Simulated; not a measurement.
# Bi2Pd (Froodite, C2/m): vibrational entropy S against temperature, fitted and tested on a withheld row

System: Bi2Pd (Froodite, C2/m), 4 Bi and 2 Pd in the cell. Cell as run: a = 6.689, b = 6.689, c = 5.668 Å, angles 102.2, 102.2, 37.0°, 6 atoms. From the study “Bi2Pd (Froodite, C2/m): from the cell to its phonons”.

Method: DFT PBEsol, scalar-relativistic, plane waves, PAW; PAW set soft_1. Settings shared by all rows: cutoff 420 eV, 12×12×6 k-mesh, 4×4×2 q-mesh, Methfessel-Paxton occupations, smearing width 0.2 eV, PAW set soft 1. The program's warnings: phonon interpolation lacks quadrupole term. Spin-orbit coupling is left out, which can matter for the heavy elements here. These are harmonic frequencies at zero temperature: anharmonic shifts, linewidths and thermal expansion are left out.

Harmonic thermodynamic functions per atom, from the density of states. Interpolated from a 4×4×2 q mesh.

The table, with one value held back:

| temperature (K) | vibrational entropy S (J/mol-atom/K) |
| --- | --- |
| 0 | 0.00 |
| 50 | 10.78 |
| 100 | 23.90 |
| 200 | 39.88 |
| 300 | 49.74 |
| 400 | 56.82 |
| 500 | 62.34 |
| 600 | 66.87 |
| 700 | 70.70 |
| 800 | 74.02 |
| 900 | 76.95 |
| 1000 | ? |

**Question.** Choose a law, fit it, and give the withheld vibrational entropy S (temperature = 1000 K).

**Law.** At high temperature the harmonic entropy is S = 3R [ln(T/θ₀) + 1] + b/T², with kθ₀ the geometric mean of ħω, so S − 3R ln T is a straight line in 1/T² (3R = 24.943 J/(mol K), T in K). Only rows from 300 K up are used. In symbols, S − 3R ln T = c0 + c1 (10⁴/T²), with vibrational entropy S in J/mol-atom/K.

**Fit.** Least squares on 7 rows: the means are 0.0413953 for 10⁴/T² and -92.6674 for S − 3R ln T; the sums about the means are Sxx = 0.00744136 and Sxy = 0.0143952. So c1 = Sxy/Sxx = 1.9345 and c0 = -92.6674 − c1 × 0.0413953 = -92.7475.

| temperature (K) | 10⁴/T² | S − 3R ln T | computed | fit | computed − fit |
| --- | --- | --- | --- | --- | --- |
| 300 | 0.11111 | -92.5317 | 49.74 | 49.739 | 0.001 |
| 400 | 0.0625 | -92.6275 | 56.82 | 56.821 | -0.001 |
| 500 | 0.04 | -92.6735 | 62.34 | 62.343 | -0.003 |
| 600 | 0.027778 | -92.6912 | 66.87 | 66.867 | 0.003 |
| 700 | 0.020408 | -92.7062 | 70.70 | 70.698 | 0.002 |
| 800 | 0.015625 | -92.7169 | 74.02 | 74.020 | 0.000 |
| 900 | 0.012346 | -92.7249 | 76.95 | 76.951 | -0.001 |

The intercept is 3R (1 − ln θ₀), so θ₀ = exp(1 − c0/3R) = 112 K, or 77.8 cm⁻¹.

**Prediction.** At temperature = 1000 K, 10⁴/T² = 0.01, the fit gives S − 3R ln T = -92.7282, so the law predicts 79.575 J/mol-atom/K. The computed value is 79.58 J/mol-atom/K, within one unit of its last digit of the prediction. The row lies beyond the fitted rows, so this is an extrapolation.

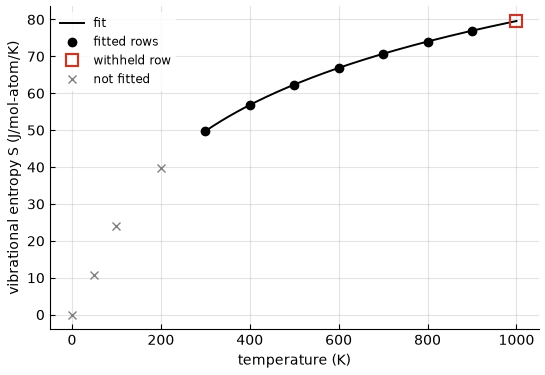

The rows, the fitted law and the withheld row.

Run time: 63 s on 1 × NVIDIA GB200 with 16 threads of Arm Neoverse V2, shared host (DFPT phonons, PBEsol, Bi2Pd, 6 atoms, k-mesh 12×12×6, cutoff 420 eV, q-mesh 4×4×2).

[Hosts, paths, dates, database ids (printed as entryN), source tags and the programs' standing remarks are cut or masked in the printed files.]
